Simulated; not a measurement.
## Single-point calculation of AlSiH3Cl

- system: AlSiH3Cl, multiplicity 2
- method: UKS PBE0-D4/def2-TZVPP

The geometry is a minimum found at another level. The geometry comes from this level: PBE0-D4/def2-TZVP.

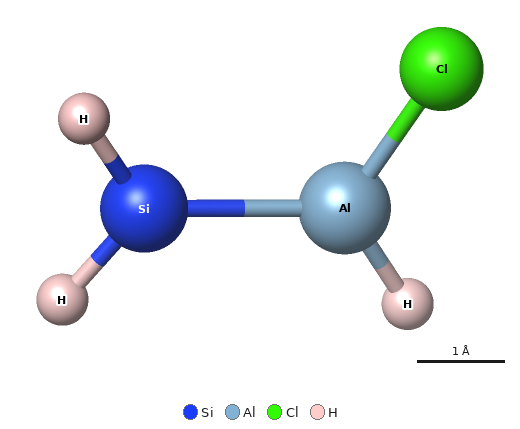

*The input geometry (ball-and-stick view, seen at an oblique angle). Sticks mark near contacts.*

Bond lengths as drawn: Al–Cl 2.10 Å, Al–H 1.58 Å, Al–Si 2.37 Å and H–Si 1.48 Å.

Input
```yaml
crystal:
  periodic: [false, false, false]
  atoms:
    - {symbol: Si, position_ang: [-0.687392, -0.036209, -0.997389]}
    - {symbol: Al, position_ang: [0.713073, -0.135231, 0.906973]}
    - {symbol: Cl, position_ang: [0.721095, 1.555753, 2.153751]}
    - {symbol: H, position_ang: [-0.820874, -1.135122, -1.987014]}
    - {symbol: H, position_ang: [-1.543163, 1.121366, -1.355885]}
    - {symbol: H, position_ang: [1.617262, -1.370557, 1.279574]}
basis:
  gaussian: {orbitals: def2-TZVPP}
magnetization: {spin_polarized: true, initial_magnetization: 1}
hamiltonian: {xc: pbe0, dispersion: d4}
output: {orbitals: {seedname: orbitals}}
```

Launch command:
```bash
dft run in.yaml --threads 2 --pin off --events-out ev --progress --plain --max-ram 4352MiB
```

The program's output
```
Functional definition: PBE0
  name "PBE0"
  cite "Adamo & Barone, J. Chem. Phys. 110, 6158 (1999) doi:10.1063/1.478522"
  cite "Perdew, Burke & Ernzerhof, Phys. Rev. Lett. 77, 3865 (1996) doi:10.1103/PhysRevLett.77.3865"
  parent pbe
  parameter a = 0.25
  parameter kappa = 0.804
  parameter beta = 0.06672455060314922
  exchange = (1 - a)*pbe_x(kappa = kappa, mu = beta*pi^2/3) + a*exact_x
  correlation = pbe_c(beta = beta)
1093 factors; their error is unknown
mean field evaluation 1: about -27036.0127 eV, gradient 1.1e1 eV
mean field evaluation 2: about -27036.3832 eV, gradient 9.3e0 eV
mean field evaluation 4: about -27036.7513 eV, gradient 5.9e-1 eV
mean field evaluation 8: about -27036.8108 eV, gradient 9.0e-2 eV
mean field evaluation 16: about -27036.8108 eV, gradient 4.2e-5 eV
mean field -27036.81077850 eV, -993.5844699012 hartree, gradient 4.2e-5 eV, S^2 0.756463; 0 other end points of the search recorded, 0 dependent functions left out
reference -27036.81081231 eV, -993.5844711438 hartree; 24, 23 occupied and 144, 145 virtual orbitals, 1093 factors
Total energy: -27036.92402807 eV, -993.5886317462 hartree
```

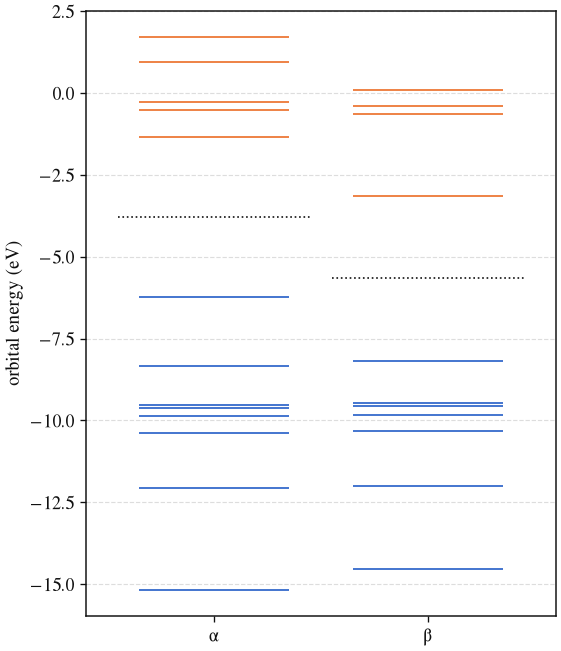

*Orbital energies near the frontier for α and β spins; the dotted line parts filled from empty levels, and levels within 0.02 eV of each other stand side by side.*

α: highest filled −6.24 eV, lowest empty −1.34 eV, 4.90 eV apart; β: highest filled −8.17 eV, lowest empty −3.14 eV, 5.03 eV apart.

Summary

| quantity | value |
| --- | --- |
| outcome | converged |
| total energy | −27036.9240 eV |
| mean-field energy | −27036.8108 eV |
| dispersion energy | −0.1132 eV |
| ⟨S²⟩ | 0.756 |
| SCF solution under orbital rotations | stable |
| HOMO (either spin) | −6.24 eV |
| LUMO (either spin) | −3.14 eV |
| hardware | 2 threads of Arm Neoverse V2, 95 GiB of memory available, shared host |
| wall time | 4.8 s (CPU time 9.2 s) |
| peak memory | 0.45 GiB |
